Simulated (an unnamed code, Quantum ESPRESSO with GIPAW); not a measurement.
# How the field shapes the ¹⁷O line of SrZrO₃

SrZrO₃ (space group P4/mbm, No. 127). Shieldings were computed by the GIPAW method with PBEsol in Quantum ESPRESSO, after the atoms had been relaxed in the given cell. The field gradients at the nuclei come from a PBEsol calculation by the unnamed code on the same atoms. ¹⁷O has spin 5/2. Drawn is its central transition under fast spinning, to second order in the quadrupolar coupling, with 0.36 ppm of broadening; dotted lines mark the isotropic shifts.

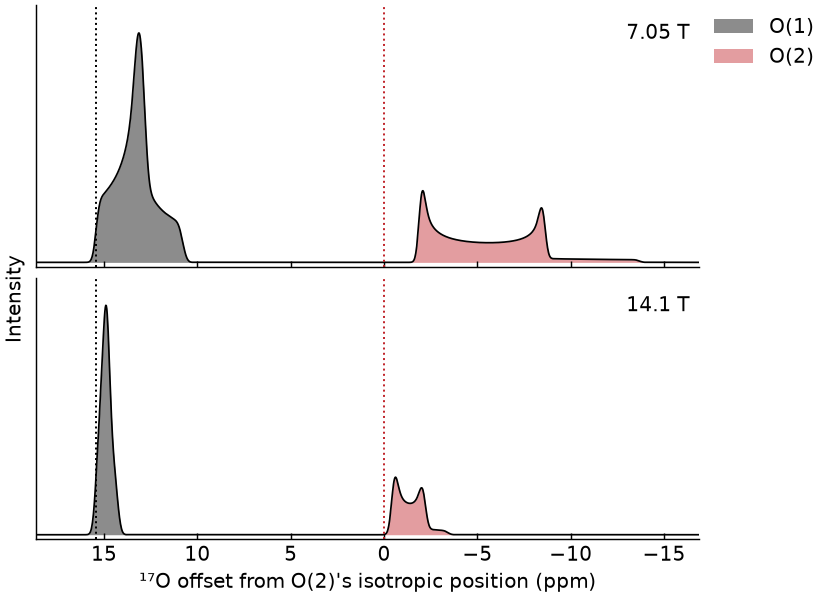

| site | neighbours | atoms in the computed cell | offset (ppm) | C_Q (MHz) | η |
| --- | --- | --- | --- | --- | --- |
| O(1) | two Zr and four Sr at 2.09 to 3.26 Å | 4 | 15.4 | 0.68 | 0.91 |
| O(2) | two Zr and four Sr at 2.09 to 2.89 Å | 2 | 0.0 | 1.23 | 0.00 |

The steps and horns of the line aren't separate sites; they belong to crystallites turned differently against the field. The second-order effect pulls the line to the right of its isotropic position, the centre of gravity of O(2) by 5.5 ppm at 7.05 T and by 1.4 ppm at 14.1 T. In ppm it falls with the square of the field, so the line also narrows by the same factor, 4.0. O(2) has the larger coupling and therefore the broader line of the two. NMR of SrZrO₃ has been measured on another structure (Pnma).

Wall times in the study that this comes from, which may hold more runs than are used here (PBEsol, SrZrO3, 10 atoms, k-mesh 4×4×6), on shared hosts:

| program | run | cutoff | hardware | wall time |
| --- | --- | --- | --- | --- |
| unnamed code | SCF and fields at the nuclei | 420 eV | 4 threads of Intel Xeon Platinum 8488C (Sapphire Rapids) | 2.5 s |

Each time is that of one step. Some steps read the files of earlier runs, which need not all be listed here.

[This study's Quantum ESPRESSO runs used a patched development version (8.0dev).]
